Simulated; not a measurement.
# Quasi-harmonic free energies of NbC

Niobocarbide (NbC, space group Fm3̄m, No. 225). Phonons at six volumes (LDA) give the vibrational free energy that is added to the static energy. Triangles mark the minima; the curves are shifted so that they don't overlap.

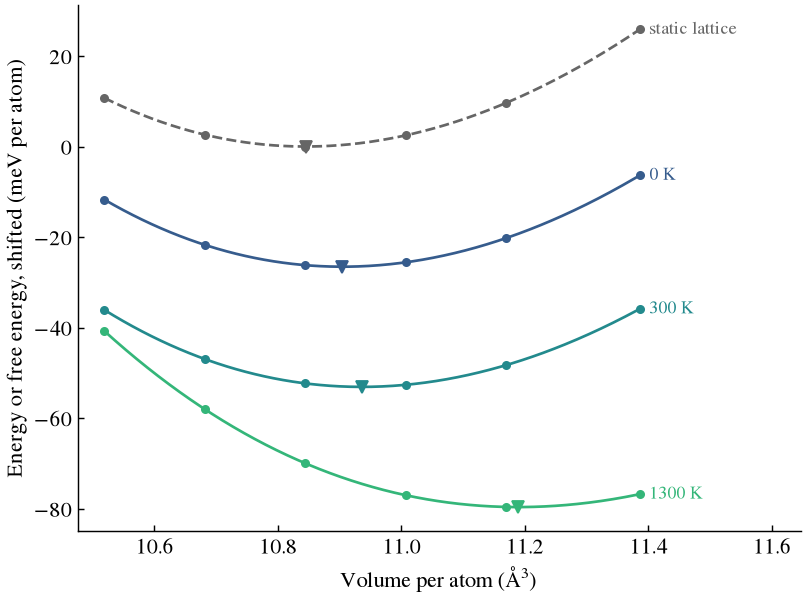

Zero-point vibrations alone move the best volume from 10.85 to 10.90 Å³ per atom, by 0.54 %. At 1300 K the minimum lies at 11.19 Å³, 2.6 % above that at 0 K. Where phonons soften on expansion, a larger volume gains entropy, and with temperature that outweighs the elastic cost.

Unless a measurement is named, the values are calculated.

Run time: 2.3 min on 8 threads of Arm Neoverse V1, shared host (DFPT phonons, LDA, NbC, 2 atoms, k-mesh 16×16×16, cutoff 420 eV, q-mesh 4×4×4).
